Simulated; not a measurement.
# Where V_Si puts its levels in the gap of Si (Fd-3m), part 2 of 2

Wanted: the transition levels of a vacancy in Si (Fd-3m), from a cell of 54 host atoms with 1 Si taken out.

Place-levels on PBEsol runs: charge-transition levels and formation energies with image-charge correction and potential alignment at the atomic sites.

So far: Set-up; The runs of each charge state.

## 3. place-levels, PBEsol

A charged cell interacts with its images and the background, and its potential has another zero than the host's. place-levels removes the first by a point-charge model, screened by the static dielectric constant since the ions have relaxed around the charge, and the second by comparing potentials at atoms far from the defect.

The host is a run of the defect-free crystal in the same cutoffs, grids and k-points, so that basis and sampling errors cancel in part in the differences. Chemical potentials are energies per atom of Si (diamond), run with the same functional and cutoff.

File levels.point.yaml:

```yaml
host:
  run: host.point.run
states: [qm2.point.run, qm2_M2.point.run, qm1_M1.point.run, q0.point.run, q0_M2.point.run, qp1_M1.point.run, qp2.point.run, qp2_M2.point.run]
geometry_from:
  qm2.point.run: qm2.relax_smeared.run
  qm2_M2.point.run: qm2_M2.relax.run
  qm1_M1.point.run: qm1_M1.relax.run
  q0.point.run: q0.relax_smeared.run
  q0_M2.point.run: q0_M2.relax.run
  qp1_M1.point.run: qp1_M1.relax.run
  qp2.point.run: qp2.relax.run
  qp2_M2.point.run: qp2_M2.relax.run
chemical_potentials:
  Si:
    energy: -621.491642
    dataset: "<sha256 of the dataset>"
```

Command:

```
> dft place-levels levels.point.yaml -- --threads 4 --pin off --max-ram 6594MiB
```

Numbers of over 12 decimals in the logs are rounded to 6 here.

What it wrote:

```text
[... repeated set-up lines and file paths are left out, and long positions are rounded to six places ...]
(+2/+1) 0.000 eV above the valence edge (-0.026 eV without the band-filling correction), 0.464 eV under the conduction edge
(+1/0) 0.487 eV above the valence edge, in the conduction band
(0/-1) 0.520 eV above the valence edge (+0.709 eV without the band-filling correction), in the conduction band
(-1/-2) 0.987 eV above the valence edge (+0.993 eV without the band-filling correction), in the conduction band
formation energy of charge +2: +4.097 eV with the Fermi level at the valence edge
formation energy of charge +1: +4.097 eV with the Fermi level at the valence edge
formation energy of charge 0: +4.584 eV with the Fermi level at the valence edge
formation energy of charge -1: +5.104 eV with the Fermi level at the valence edge
formation energy of charge -2: +6.091 eV with the Fermi level at the valence edge
  edges by pbesol of host.levels_from (<dir>), its mesh sampled to repeats of 23.05 Å (the valence edge +0.145 eV and the conduction edge -0.199 eV from those of the host's own run), gap 0.464 eV; the host is sampled to repeats of 23.05 Å
  the defect's cells are sampled to repeats of 23.05 Å, like sampling
  charge +2: -32947.3096 eV with its correction of -0.020 eV, at epsilon 13.29, aligned at sites: -0.3145 eV, mean over 19 atomic sites at or beyond 5.76 Å from the defect at [0.5000, 0.5000, 0.5000], with +0.000000 for the charge's moments and without [...]
  charge +1: -32941.1716 eV with its correction of -0.132 eV, at epsilon 13.29, aligned at sites: -0.2847 eV, mean over 19 atomic sites at or beyond 5.76 Å from the defect at [0.5000, 0.5000, 0.5000], with +0.000000 for the charge's moments and without [...]
  charge 0: +0.000 eV for its dipole among its images, +0.000 omitted
  charge -1: -32927.6470 eV with its correction of +0.381 eV, at epsilon 13.29, aligned at sites: -0.2287 eV, mean over 19 atomic sites at or beyond 5.76 Å from the defect at [0.5000, 0.5000, 0.5000], with +0.000000 for the charge's moments and without [...]
  charge -2: -32920.4895 eV with its correction of +0.973 eV, at epsilon 13.29, aligned at sites: -0.1818 eV, mean over 19 atomic sites at or beyond 5.76 Å from the defect at [0.5000, 0.5000, 0.5000], with +0.000000 for the charge's moments and without [...]
  charge +2: states[7] (qp2_M2.point.run) stands 0.585 eV higher, with a moment of 2.00 μB against 0.00
  states[7] (qp2_M2.point.run): levels filled in part (TS 0.001 eV): its energy is of no whole electron's
  charge 0: states[4] (q0_M2.point.run) stands 0.105 eV higher, with a moment of 2.00 μB against 0.00
  states[4] (q0_M2.point.run): levels filled in part (TS 0.002 eV): its energy is of no whole electron's
  charge -2: states[1] (qm2_M2.point.run) stands 0.201 eV higher, with a moment of 2.00 μB against 0.00
  states[1] (qm2_M2.point.run): levels filled in part (TS 0.006 eV): its energy is of no whole electron's
  of states[6] (qp2.point.run): how wide its charge is, is not read beside other atoms or cores, and a band state would take no correction. [...]
  of states[5] (qp1_M1.point.run): how wide its charge is, is not read beside other atoms or cores, and a band state would take no correction. [...]
  of states[3] (q0.point.run): its displacements don't fall off away from the defect: farther atoms stand 0.013 Å off the host's places. [...]
  of states[2] (qm1_M1.point.run): how wide its charge is, is not read beside other atoms or cores, and a band state would take no correction. [...]
  of states[0] (qm2.point.run): how wide its charge is, is not read beside other atoms or cores, and a band state would take no correction. [...]
  of states[7] (qp2_M2.point.run): how wide its charge is, is not read beside other atoms or cores, and a band state would take no correction. [...]
  of states[4] (q0_M2.point.run): its moments are held at its close (magnetization.spin_locking), by a field of 0.190 eV a Bohr magneton, and its energy and levels are of the state that this holds: a run that lets them go can end lower
  of states[1] (qm2_M2.point.run): how wide its charge is, is not read beside other atoms or cores, and a band state would take no correction. [...]
Finding the band edges on the unit cell
Warning: crystal.symmetry: narrowed to the stabiliser of the k-point mesh — unitary ops 48 → 12; [...]
scf.lower_state_search is light: the run mostly follows only what its SCF or, in some runs, a test of equal spin channels shows. [...]
Engine: dft, aarch64-unknown-linux-gnu
Pseudopotentials: kind: paw
Pseudopotential: Si, paw, valence charge 4, recommended cutoff 420 eV (normal), Si.paw, content sha256 <sha256 of the dataset>
Functional definition: PBEsol
  name "PBEsol"
  cite "Perdew et al., Phys. Rev. Lett. 100, 136406 (2008) doi:10.1103/PhysRevLett.100.136406"
  cite "Perdew, Burke & Ernzerhof, Phys. Rev. Lett. 77, 3865 (1996) doi:10.1103/PhysRevLett.77.3865"
  parent pbesol
  exchange = pbesol_x
  correlation = pbesol_c
Crystal: 2 atoms, lattice volume = 40.108 Å³
Basis set: ecut = 420 eV, 749 PW (Γ), exchange–correlation on 54×54×54 points (8 copies of the dense FFT grid, shifted against one another)
Bands: 8, of which v1, the nominal top of the filled ones, is band 4 counted from 1 (3 counted from 0)
Symmetry: 12 space group operations
k-points: 28 of 216
Non-local potential: Si, projectors of the file, l = 0: 2, l = 1: 2, l = 2: 2
PAW form: soft (Blöchl's): semilocal exchange-correlation on the pseudo side does not see the compensation charge
PAW frozen core: Si, regenerated for the run's functional, and the local potential with it (the file was generated under x = pbe(κ = 0.804, μ = 0.219515), c = pbe(β = 0.066725))
PAW one-centre angular grid: Si, 110 points (default); XC on 64 Gauss nodes
Initial density: superposition of atomic densities (neutral atoms: chi_scale 0, normalization atom), corrected by the library's trained network
Initial wavefunctions: pseudopotential atomic-orbital guess
Functional: x = pbesol(κ = 0.804, μ = 0.123457), c = pbesol(β = 0.046)
SCF iter   1: F=—  HF=-1242.985496 eV  |F-HF|=—  |Δ(HF+E_count)|=         —  Δρ=2.98e-3  dr2=3.95e-3  ethr=1.77e-3  ⟨swp⟩=6.3  Hψ=2054  notcnv=0
all-band conjugate gradients solve this SCF's bands
preconditioner: auto → none  [insulator: Δε(μ)=0.787 eV  Ē_g=9.412 eV  σ=0.010 eV  W_gap=1.00  n_scr=8 (ndim 8)  ℏωp=16.6 eV  f_vac=0.000  D(μ)=0.00/eV (n_scr^D=0)  ε∞_Penn≈4.1]
SCF iter   2: F=—  HF=-1242.985047 eV  |F-HF|=—  |Δ(HF+E_count)|=   4.48e-4  Δρ=1.14e-3  dr2=4.82e-4  ethr=4.94e-5  ⟨swp⟩=2.6  Hψ=587  notcnv=0
SCF iter   3: F=—  HF=-1242.985023 eV  |F-HF|=—  |Δ(HF+E_count)|=   2.40e-5  Δρ=1.81e-4  dr2=8.06e-6  ethr=6.02e-6  ⟨swp⟩=2.6  Hψ=374  notcnv=0
iter 4 did not close the SCF: its close was put off for the readings that it lacked (scf_convergence_deferred on its scf_iter line)
SCF iter   4: F=-1242.985020 eV  HF=-1242.985020 eV  |F-HF|=1.85e-8  |Δ(HF+E_count)|=   3.29e-6  Δρ=1.61e-5  dr2=7.58e-8  ethr=1.01e-7  ⟨swp⟩=2.0  Hψ=300  notcnv=0
iter 5 did not close the SCF: its close was put off for the readings that it lacked (scf_convergence_deferred on its scf_iter line)
SCF iter   5: F=-1242.985020 eV  HF=-1242.985020 eV  |F-HF|=6.24e-10  |Δ(HF+E_count)|=   6.11e-9  Δρ=4.43e-6  dr2=4.34e-9  ethr=9.48e-10  ⟨swp⟩=2.0  Hψ=324  notcnv=0
SCF iter   6: F=-1242.985020 eV  HF=-1242.985020 eV  |F-HF|=5.12e-11  |Δ(HF+E_count)|=   1.05e-9  Δρ=4.08e-7  dr2=8.53e-11  ethr=5.42e-11  ⟨swp⟩=1.0  Hψ=663  notcnv=0
SCF 1 converged in 6 iterations: F = -1242.985020 eV  dr2 = 8.53e-11
  greatest PAW one-centre occupation: 0.637 electrons in one spin orbital (limit 2), on the Si atom at site 1 (counted from 0), in its partial waves of l = 0
NSCF: frozen V_eff on 32 k-points
NSCF: frozen V_eff on 32 k-points
[...]
SCF converged after 6 iterations
Free energy (F): -1242.985020 eV
Harris-Foulkes:  -1242.985020 eV  (|F-HF|=5.12e-11)
Internal energy: -1242.985020 eV  (E = F + TS)
E sigma→0 (E₀):  -1242.985020 eV
Fermi energy:    6.420813 eV
--- Per-component energies (eV) ---
  E_band       = 8.667702
  E_kinetic    = 80.519533
  E_local      = -54.702929  (includes V_loc(G=0)·N_el)
  E_nonlocal   = 52.107117
  E_hartree    = 14.649272
  E_xc         = -109.327567
  E_vxc        = -93.621132  (∫ρ·V_xc dr)
  E_paw        = -997.888914  (= ΣΔE_a)
  E_vpaw       = -4.933472  (= ΣTr[D̂ρ^β])
  E_aug_tail   = 0.000012  (compensation charges beyond the density's cutoff)
  E_ewald      = -228.404666
  E_core_change = 0.063121  (= ΣΔE_core)
  E_smearing   = -0.000000  (= −TS)
  E_closure    = -0.000000  (closes the sum)
  Σ components = -1242.985020   (vs F -1242.985020, Δ=0.00e0)
  [band-id]    e_kinetic+e_local+e_nonlocal+2·e_hartree+e_vxc+e_vpaw+e_augmentation_tail = 8.667673   (vs E_band 8.667702, Δ=-2.87e-5)
--- Band table (eV; the first three rows and the last of 28) ---
  k-point 0: bands = ["-5.7212", "5.2960", "6.0189", "6.0189", "8.7150", "8.8970", "8.8970", "10.1269"]
  k-point 1: bands = ["-5.2418", "3.2062", "4.7604", "5.8109", "8.8193", "9.2905", "9.6433", "11.8250"]
  [... further k-points left out ...]
  band table: 8 of 8 bands, residual norms ≤ 1.0e-3 eV; checked for missing levels (by up to 4 random probe vectors, on a GPU possibly others besides, in at most 1 round, or by a solve in the whole basis): settled at every k-point
Analysis tables were printed to stdout; those that stand in <dir> are files there too
```

Run time: 2 s. Hardware: 4 threads of Arm Neoverse V2, shared host.

In the SCF lines HF is the Harris–Foulkes energy and dr2 the Hartree energy of the density residual, in eV; the loop may stop once dr2 is under the threshold and the program's other checks hold. Hψ counts applications of the Hamiltonian.

Levels between the charges placed, in eV above the valence top:

|  | gap (eV) | (+2/+1) | (+1/0) | (0/−1) | (−1/−2) |
| --- | --- | --- | --- | --- | --- |
| PBEsol | 0.46 | 0.00 | 0.49 | 0.52 | 0.99 |

Corrections by state:

| charge | moment (μB) | image terms and alignment (eV) | band filling (eV) | ε used | over the lowest of its charge, as the program ranks them, band filling apart (eV) |
| --- | --- | --- | --- | --- | --- |
| +2 | 0.0 | -0.020 | -0.026 | 13.29 | 0.000 |
| +1 | 1.0 | -0.132 | - | 13.29 | 0.000 |
| 0 | 0.0 | 0.000 | - | - | 0.000 |
| −1 | 1.0 | 0.381 | -0.189 | 13.29 | 0.000 |
| −2 | 0.0 | 0.973 | -0.195 | 13.29 | 0.000 |
| +2 | 2.0 | -0.096 | - | 13.29 | 0.585 |
| 0 | 2.0 | 0.000 | - | - | 0.105 |
| −2 | 2.0 | 0.983 | - | 13.29 | 0.201 |

From the program's caveats on the states, each cut to its opening words:

- charge +2, +1 (1 μB), −1 (1 μB), −2, +2 (2 μB), −2 (2 μB): how wide its charge is, is not read beside other atoms or cores, and a band state would take no correction
- charge +2: a band-filling correction moves a carrier to the host's band edge, which changes its energy by -0.026 eV
- charge +2: its alignment with the host at atomic sites is doubtful: the mean over the far sites moves by -0.1730 eV from their farther parts to their nearer, more than [...]
- charge +1 (1 μB): its alignment with the host at atomic sites is doubtful: the mean over the far sites moves by -0.0705 eV from their farther parts to their nearer, more than [...]
- charge +1 (1 μB): its moments are held at its close (magnetization.spin_locking), by a field of 0.103 eV a Bohr magneton, and its energy and levels are of the state that this [...]
- charge 0: its displacements don't fall off away from the defect: farther atoms stand 0.013 Å off the host's places
- charge −1 (1 μB): a band-filling correction moves a carrier to the host's band edge, which changes its energy by -0.189 eV
- charge −1 (1 μB): its alignment with the host at atomic sites is doubtful: the mean over the far sites moves by +0.0587 eV from their farther parts to their nearer, more than [...]
- charge −1 (1 μB): its displacements don't fall off away from the defect: farther atoms stand 0.016 Å off the host's places
- charge −1 (1 μB): its moments are held at its close (magnetization.spin_locking), by a field of 0.044 eV a Bohr magneton, and its energy and levels are of the state that this [...]
- charge −2: a band-filling correction moves a carrier to the host's band edge, which changes its energy by -0.195 eV
- charge −2: its alignment with the host at atomic sites is doubtful: the mean over the far sites moves by +0.0891 eV from their farther parts to their nearer, more than [...]
- charge +2 (2 μB): its displacements don't fall off away from the defect: farther atoms stand 0.021 Å off the host's places
- charge +2 (2 μB): its moments are held at its close (magnetization.spin_locking), by a field of 0.395 eV a Bohr magneton, and its energy and levels are of the state that this [...]

Chemical potentials of the elements' reference phases, run alike. Formation energies (elemental references), with the Fermi level at the valence top and at the conduction bottom (gap 0.46 eV):

| charge | at valence top (eV) | at conduction bottom (eV) | correction included (eV) |
| --- | --- | --- | --- |
| +2 | 4.10 | 5.02 | -0.05 |
| +1 | 4.10 | 4.56 | -0.13 |
| 0 | 4.58 | 4.58 | 0.00 |
| −1 | 5.10 | 4.64 | 0.19 |
| −2 | 6.09 | 5.16 | 0.78 |

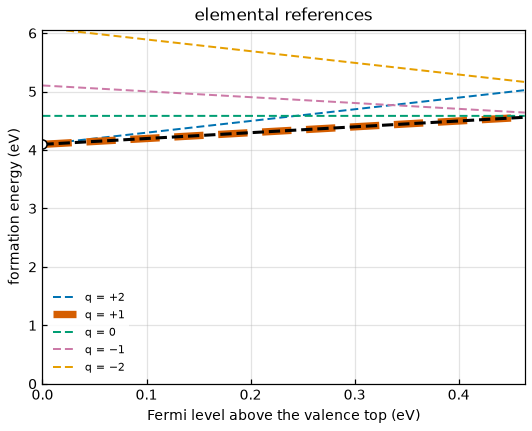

Formation energy against Fermi level; the thick line follows the lowest charge state and circles mark the transition levels.

The lowest state changes at 0.00 eV (+2/+1) above the valence top.

## 4. Another choice

The levels are placed again with one choice changed, to see how much they rest on it.

levels.try0.yaml is levels.point.yaml with these lines changed:

```diff
+epsilon: 17.68
+static_epsilon: 17.68
```

Command:

```
> dft place-levels levels.try0.yaml -- --threads 4 --pin off --max-ram 6594MiB
```

What it wrote:

```text
(+2/+1) 0.049 eV above the valence edge, 0.414 eV under the conduction edge
(+1/0) 0.513 eV above the valence edge, in the conduction band
[...]
formation energy of charge +2: +4.022 eV with the Fermi level at the valence edge
formation energy of charge +1: +4.071 eV with the Fermi level at the valence edge
formation energy of charge 0: +4.584 eV with the Fermi level at the valence edge
formation energy of charge -1: +5.104 eV with the Fermi level at the valence edge
formation energy of charge -2: +6.066 eV with the Fermi level at the valence edge
[...]
[... the lines on each state left out ...]
```

Elapsed: 0.88 s, on 4 threads of Arm Neoverse V2, shared host.

The change: dielectric constants a third too high.

Levels in eV above the valence top; the changed ones are not the defect's:

|  | gap (eV) | (+2/+1) | (+1/0) | (0/−1) | (−1/−2) |
| --- | --- | --- | --- | --- | --- |
| changed | 0.46 | 0.05 | 0.51 | 0.52 | 0.96 |
| as set up | 0.46 | 0.00 | 0.49 | 0.52 | 0.99 |

The largest shift is 0.05 eV, band-filling terms included.

## 5. Outcome

| Item | Value |
| --- | --- |
| gap of the host | 0.46 eV (PBEsol) |
| level (plus 2/plus 1) | 0.00 eV above the valence top (-0.03 eV above the valence top without the band-filling term) |
| level (plus 1/0) | 0.49 eV above the valence top, past the conduction bottom |
| level (0/minus 1) | 0.52 eV above the valence top, past the conduction bottom (0.71 eV above the valence top without the band-filling term) |
| level (minus 1/minus 2) | 0.99 eV above the valence top, past the conduction bottom (0.99 eV above the valence top without the band-filling term) |
| lowest of the charges placed, just above the valence top (0.02 eV) | +1 |
| lowest of the charges placed, just below the conduction bottom (0.02 eV) | +1 |
| lowest formation energy at mid-gap of the charges run, elemental references | 4.33 eV |

Of the charges placed (−2, −1, 0, +1 and +2), +1 is the lowest from 0.02 eV above the valence top to 0.02 eV below the conduction bottom, a gap of 0.46 eV. (+1/0) lies 0.02 eV from a band edge, less than the doubt on such levels. States placed: +2 at 0 μB and 2 μB; +1 at 1 μB; 0 at 0 μB and 2 μB; −1 at 1 μB; −2 at 0 μB and 2 μB. Other spin states or structures, where not listed, weren't placed. The program finds carriers beyond a band edge of the host and adds a band-filling term at charge −2 (-0.19 eV), −1 (-0.19 eV) and +2 (-0.03 eV); steps to such a charge show no bound level, and a defect level inside a band would be read the same way. The program doubts the alignment of potentials for at least one state, a sign that the cell is small. What this leaves open: PBEsol makes the gap too small and tends to spread out bound carriers; force components of up to 0.80 eV/Å remain in a run at the final settings.

Calculation against experiment:

```
                             quantity  measured           PBEsol
band gap (least gap of the host) (eV)      1.12  0.46 (-0.66 eV)
```

Measured values from pmc:6179974 (2018).

**Verdict.** The band gap is off by -0.66 eV: a clear miss. Local and semilocal functionals usually give gaps below the measured ones. An optical gap can lie under the band gap by the exciton's binding. Zero-point and thermal motion shift the measured gap.

[Logs are printed without paths, hosts, clocks, repeated set-up lines and the standing remarks that a program may print on its own settings, such as how far it seeks lower states.]

[Hosts, paths, dates, database ids (printed as entryN), source tags and the programs' standing remarks are cut or masked in the printed files.]

[Where a table of states has a column of steps, it counts the stored structures, which are thinned; the runs took as many ionic steps or more.]

[A defect's name tells the site on which it was built; relaxed atoms can leave that site.]

[For some hosts the program warned that the k-mesh of the response run may be too coarse for force constants and the static dielectric constant; such warnings are not shown here.]
